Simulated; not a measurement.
**CH₄AlFSi: a spread of methods and bases**

Aim: run CH₄AlFSi under a spread of inputs, and see what each costs and gives.

Method: the settings change from run to run; program: unnamed code, Gaussian basis.

### Step 1. The relaxed structure

An earlier PBE0-D4 in a triple-zeta def2 set relaxation fixed the geometry.

SMILES `F[SiH]1[CH2][AlH]1`, 8 atoms, charge 0, spin multiplicity 1.

Atoms are counted from 1 here; the program's logs count them from 0.

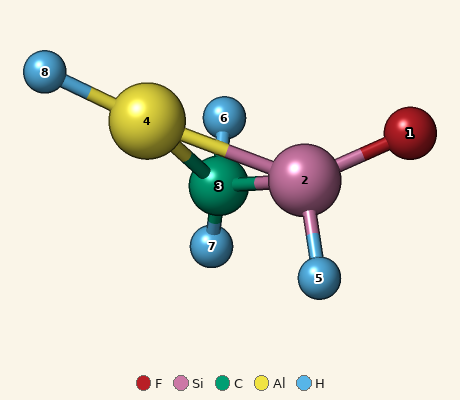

The structure; fluorine red, silicon pink, carbon teal, aluminium yellow, hydrogen blue; atoms are numbered from 1 in the order of the file.

### Step 2. revPBE/x2c-TZVPPall

Set apart from the defaults: coordinates scaled by 0.92, a point charge of 2.00 e beside it, D3(BJ) dispersion.

Input file in.yaml:

```yaml
crystal:
  periodic: [false, false, false]
  atoms:
    - {symbol: F, position_ang: [-1.878835, 0.883458, 0.949767]}
    - {symbol: Si, position_ang: [-0.461907, 0.486988, 0.810384]}
    - {symbol: C, position_ang: [0.215159, 0.264033, -0.753675]}
    - {symbol: Al, position_ang: [0.554959, -1.271032, 0.151070]}
    - {symbol: H, position_ang: [0.272836, 1.380391, 1.540155]}
    - {symbol: H, position_ang: [-0.468991, -0.190223, -1.360615]}
    - {symbol: H, position_ang: [0.693646, 0.965470, -1.284594]}
    - {symbol: H, position_ang: [1.158051, -2.571619, -0.103920]}
basis:
  gaussian: {orbitals: x2c-TZVPPall, point_charges: [{charge: 2.00, position_ang: [5.838, -0.181, -0.351]}]}
hamiltonian: {xc: {name: revPBE}, dispersion: d3bj}
output: {forces: true}
```

On the command line:

```console
$ dft run in.yaml --threads 2 --pin off --events-out ev --progress --plain --max-ram 4352MiB
```

Log, cut to the lines that bear on the results:

```text
Functional definition: revPBE
  name "revPBE"
  cite "Zhang & Yang, Phys. Rev. Lett. 80, 890 (1998) doi:10.1103/PhysRevLett.80.890"
  cite "Perdew, Burke & Ernzerhof, Phys. Rev. Lett. 77, 3865 (1996) doi:10.1103/PhysRevLett.77.3865"
[...]
1141 factors; their error is unknown
[...]
mean field -18320.97478304 eV, -673.2834048739 hartree, gradient 3.9e-5 eV, S^2 0.000000; 0 other end points of the search recorded, 0 dependent functions left out
[...]
reference -18320.97483570 eV, -673.2834068093 hartree; 23, 23 occupied and 179, 179 virtual orbitals, 1141 factors
Total energy: -18321.36753754 eV, -673.2978383357 hartree
Relativity: scalar
Atom 0 at    -1.878835     0.883458     0.949767 Å, force    -6.194900     1.624754     0.575581 eV/Å
Atom 1 at    -0.461907     0.486988     0.810384 Å, force     1.629981    -0.736951     2.534133 eV/Å
Atom 2 at     0.215159     0.264033    -0.753675 Å, force     1.991925     0.755681    -0.756976 eV/Å
Atom 3 at     0.554959    -1.271032     0.151070 Å, force     0.084284    -2.674144     1.296058 eV/Å
Atom 4 at     0.272836     1.380391     1.540155 Å, force     1.827428     1.869560     1.519170 eV/Å
Atom 5 at    -0.468991    -0.190223    -1.360615 Å, force    -2.246721    -1.736518    -2.407199 eV/Å
Atom 6 at     0.693646     0.965470    -1.284594 Å, force     1.645205     2.975849    -2.230583 eV/Å
Atom 7 at     1.158051    -2.571619    -0.103920 Å, force     1.326934    -2.063048    -0.509809 eV/Å
Dipole moment:    -0.260653    -0.059139    -0.160617 e Å
```

Run time: 2.9 s. Hardware: 2 threads of Arm Neoverse V2, shared host.

Largest force 6.430 eV/Å, dipole 1.50 D.

### Step 3. wB97/ANO-RCC-VTZP

Set apart from the defaults: the search for lower states set to full.

Input file in.yaml:

```yaml
crystal:
  periodic: [false, false, false]
  atoms:
    - {symbol: F, position_ang: [-2.042212, 0.960281, 1.032356]}
    - {symbol: Si, position_ang: [-0.502072, 0.529335, 0.880853]}
    - {symbol: C, position_ang: [0.233868, 0.286993, -0.819212]}
    - {symbol: Al, position_ang: [0.603216, -1.381556, 0.164207]}
    - {symbol: H, position_ang: [0.296561, 1.500425, 1.674081]}
    - {symbol: H, position_ang: [-0.509773, -0.206764, -1.478929]}
    - {symbol: H, position_ang: [0.753963, 1.049424, -1.396298]}
    - {symbol: H, position_ang: [1.258751, -2.795238, -0.112957]}
basis:
  gaussian: {orbitals: ANO-RCC-VTZP}
hamiltonian: {xc: {name: wB97}}
scf: {lower_state_search: full}
output: {forces: true}
```

Same command.

Log, cut to the lines that bear on the results:

```text
Functional definition: wB97
  name "wB97"
  cite "Chai & Head-Gordon, J. Chem. Phys. 128, 084106 (2008) doi:10.1063/1.2834918"
  cite "Becke, J. Chem. Phys. 107, 8554 (1997) doi:10.1063/1.475007"
[...]
  # The coefficients of nought are those of the uniform gas.
[...]
      + integral(e_c_pw_opposite_spin*poly(b97_u_opposite, 1, cos1, cos2, cos3, cos4))
1360 factors; their error is unknown
478 factors; integrals over basis functions are off by at most 4.2e-5 eV
[...]
mean field -18326.45310990 eV, -673.4847296727 hartree, gradient 3.0e-5 eV, S^2 0.000000; 0 other end points of the search recorded, 0 dependent functions left out
[...]
reference -18326.45309208 eV, -673.4847290178 hartree; 23, 23 occupied and 161, 161 virtual orbitals, 1360 factors
Total energy: -18326.45309208 eV, -673.4847290178 hartree
Relativity: scalar
Atom 0 at    -2.042212     0.960281     1.032356 Å, force    -0.496833     0.126491     0.044666 eV/Å
Atom 1 at    -0.502072     0.529335     0.880853 Å, force     0.685485    -0.297451    -0.045158 eV/Å
Atom 2 at     0.233868     0.286993    -0.819212 Å, force    -0.004465    -0.076491    -0.091762 eV/Å
Atom 3 at     0.603216    -1.381556     0.164207 Å, force    -0.057209     0.121121    -0.012206 eV/Å
Atom 4 at     0.296561     1.500425     1.674081 Å, force    -0.065112    -0.038305    -0.030606 eV/Å
Atom 5 at    -0.509773    -0.206764    -1.478929 Å, force     0.012365     0.053539     0.043418 eV/Å
Atom 6 at     0.753963     1.049424    -1.396298 Å, force    -0.001744    -0.033017     0.036207 eV/Å
Atom 7 at     1.258751    -2.795238    -0.112957 Å, force    -0.072487     0.144112     0.055441 eV/Å
Dipole moment:     0.375832    -0.286992    -0.163974 e Å
```

Wall time 19 s (2 threads of Arm Neoverse V2, shared host); peak memory 0.48 GiB.

Largest force 0.749 eV/Å, dipole 2.40 D.

### Step 4. revPBE/pcseg-2

Options: unrestricted orbitals, D3(BJ) dispersion.

in.yaml: that of step 3 with these lines changed.

```diff
@@ -12,5 +12,4 @@
 basis:
-  gaussian: {orbitals: ANO-RCC-VTZP}
-hamiltonian: {xc: {name: wB97}}
-scf: {lower_state_search: full}
-output: {forces: true}
+  gaussian: {orbitals: pcseg-2}
+magnetization: {spin_polarized: true, initial_magnetization: 0}
+hamiltonian: {xc: {name: revPBE}, dispersion: d3bj}
```

The command is unchanged.

Log:

```text
Functional definition: revPBE
  name "revPBE"
  cite "Zhang & Yang, Phys. Rev. Lett. 80, 890 (1998) doi:10.1103/PhysRevLett.80.890"
  cite "Perdew, Burke & Ernzerhof, Phys. Rev. Lett. 77, 3865 (1996) doi:10.1103/PhysRevLett.77.3865"
  parameter kappa = 1.245
  parameter beta = 0.06672455060314922
  exchange = pbe_x(kappa = kappa, mu = beta*pi^2/3)
  correlation = pbe_c(beta = beta)
1041 factors; their error is unknown
mean field evaluation 1: about -18277.5160 eV, gradient 5.6e1 eV
mean field evaluation 2: about -18214.9823 eV, gradient 9.9e1 eV
mean field evaluation 4: about -18290.8162 eV, gradient 1.2e1 eV
mean field evaluation 8: about -18291.7574 eV, gradient 1.3e-1 eV
mean field evaluation 16: about -18291.7105 eV, gradient 3.4e-3 eV
mean field -18291.71045611 eV, -672.2079606952 hartree, gradient 3.5e-5 eV, S^2 0.000000; 0 other end points of the search recorded, 0 dependent functions left out
reference -18291.71052374 eV, -672.2079631809 hartree; 23, 23 occupied and 161, 161 virtual orbitals, 1041 factors
Total energy: -18292.07835333 eV, -672.2214806688 hartree
```

Run time: 3.8 s. Hardware: 2 threads of Arm Neoverse V2, shared host.

⟨S²⟩ 0.000.

### Step 5. wB97M-V/def2-SVP

Options: the search for lower states set to full.

in.yaml: that of step 4 with these lines changed.

```diff
@@ -12,4 +12,5 @@
 basis:
-  gaussian: {orbitals: pcseg-2}
-magnetization: {spin_polarized: true, initial_magnetization: 0}
-hamiltonian: {xc: {name: revPBE}, dispersion: d3bj}
+  gaussian: {orbitals: def2-SVP}
+hamiltonian: {xc: {name: wB97M-V}}
+scf: {lower_state_search: full}
+output: {forces: true}
```

The command is unchanged.

Log, cut to the lines that bear on the results:

```text
Functional definition: wB97M-V
  name "wB97M-V"
  cite "Mardirossian & Head-Gordon, J. Chem. Phys. 144, 214110 (2016) doi:10.1063/1.4952647"
  cite "Becke, J. Chem. Phys. 107, 8554 (1997) doi:10.1063/1.475007"
  cite "Vydrov & Van Voorhis, J. Chem. Phys. 133, 244103 (2010) doi:10.1063/1.3521275"
  # Of w^i u^j: cxij and so on, Table III.
[...]
  gx(w, u) = 1 - cx + cx01*u + cx10*w
  gss(w, u) = css00 + css04*u^4 + css10*w + css20*w^2 + css43*w^4*u^3
  gos(w, u) = cos00 + cos10*w + (cos20 + cos21*u)*w^2 + (cos60 + cos61*u)*w^6
[...]
      + integral(e_c_pw_mod_opposite_spin*gos(b97_w_opposite, b97_u_opposite)) + vv10(b, c)
806 factors; integrals over basis functions are off by at most 1.2e-3 eV
269 factors; integrals over basis functions are off by at most 8.4e-6 eV
[...]
mean field -18283.43466602 eV, -671.9038310192 hartree, gradient 3.4e-5 eV, S^2 0.000000; 0 other end points of the search recorded, 0 dependent functions left out
[...]
reference -18283.43471109 eV, -671.9038326755 hartree; 23, 23 occupied and 61, 61 virtual orbitals, 806 factors
Total energy: -18283.43471109 eV, -671.9038326755 hartree
Atom 0 at    -2.042212     0.960281     1.032356 Å, force    -0.940963     0.236263     0.090864 eV/Å
Atom 1 at    -0.502072     0.529335     0.880853 Å, force     0.857722    -0.212049     0.030887 eV/Å
Atom 2 at     0.233868     0.286993    -0.819212 Å, force     0.070699    -0.120972     0.178155 eV/Å
Atom 3 at     0.603216    -1.381556     0.164207 Å, force     0.047009    -0.122596    -0.026653 eV/Å
Atom 4 at     0.296561     1.500425     1.674081 Å, force     0.013596    -0.000587    -0.002160 eV/Å
Atom 5 at    -0.509773    -0.206764    -1.478929 Å, force    -0.168880    -0.098955    -0.117466 eV/Å
Atom 6 at     0.753963     1.049424    -1.396298 Å, force     0.165335     0.226554    -0.178776 eV/Å
Atom 7 at     1.258751    -2.795238    -0.112957 Å, force    -0.044517     0.092341     0.025150 eV/Å
Dipole moment:     0.331594    -0.267706    -0.142500 e Å
```

Run time: 8 s. Hardware: 2 threads of Arm Neoverse V2, shared host.

Largest force 0.974 eV/Å, dipole 2.16 D.

### Step 6. revPBE/6-31++G**

Options: unrestricted orbitals, atoms shaken by 0.03 Å, a grid of angular degree 11, finite nuclei, D3(BJ) dispersion.

Input file in.yaml:

```yaml
crystal:
  periodic: [false, false, false]
  atoms:
    - {symbol: F, position_ang: [-2.027766, 0.959942, 1.043646]}
    - {symbol: Si, position_ang: [-0.508995, 0.494222, 0.884904]}
    - {symbol: C, position_ang: [0.208651, 0.254977, -0.854017]}
    - {symbol: Al, position_ang: [0.601196, -1.390620, 0.233344]}
    - {symbol: H, position_ang: [0.317455, 1.478411, 1.625621]}
    - {symbol: H, position_ang: [-0.464996, -0.159850, -1.492191]}
    - {symbol: H, position_ang: [0.800731, 1.078082, -1.400900]}
    - {symbol: H, position_ang: [1.244319, -2.823748, -0.140651]}
basis:
  gaussian: {orbitals: "6-31++G**", final_grid: {core_spheres: 5, valence_spheres: 4, degree: 11}, nuclear_model: gaussian}
magnetization: {spin_polarized: true, initial_magnetization: 0}
hamiltonian: {xc: {name: revPBE}, dispersion: d3bj}
```

Same command.

Log:

```text
Functional definition: revPBE
  name "revPBE"
  cite "Zhang & Yang, Phys. Rev. Lett. 80, 890 (1998) doi:10.1103/PhysRevLett.80.890"
  cite "Perdew, Burke & Ernzerhof, Phys. Rev. Lett. 77, 3865 (1996) doi:10.1103/PhysRevLett.77.3865"
  parameter kappa = 1.245
  parameter beta = 0.06672455060314922
  exchange = pbe_x(kappa = kappa, mu = beta*pi^2/3)
  correlation = pbe_c(beta = beta)
1050 factors; their error is unknown
mean field evaluation 1: about -18273.1216 eV, gradient 5.5e1 eV
mean field evaluation 2: about -18202.1920 eV, gradient 1.0e2 eV
mean field evaluation 4: about -18287.2219 eV, gradient 1.2e1 eV
mean field evaluation 8: about -18288.3974 eV, gradient 1.1e-1 eV
mean field evaluation 16: about -18288.2694 eV, gradient 1.4e-3 eV
mean field -18288.26942803 eV, -672.0815052459 hartree, gradient 3.6e-5 eV, S^2 0.000000; 0 other end points of the search recorded, 0 dependent functions left out
reference -18288.26951641 eV, -672.0815084939 hartree; 23, 23 occupied and 85, 85 virtual orbitals, 1050 factors
Total energy: -18288.63746909 eV, -672.0950305054 hartree
```

Wall time 1.4 s (2 threads of Arm Neoverse V2, shared host).

⟨S²⟩ 0.000.

[end of part 1 of 2]
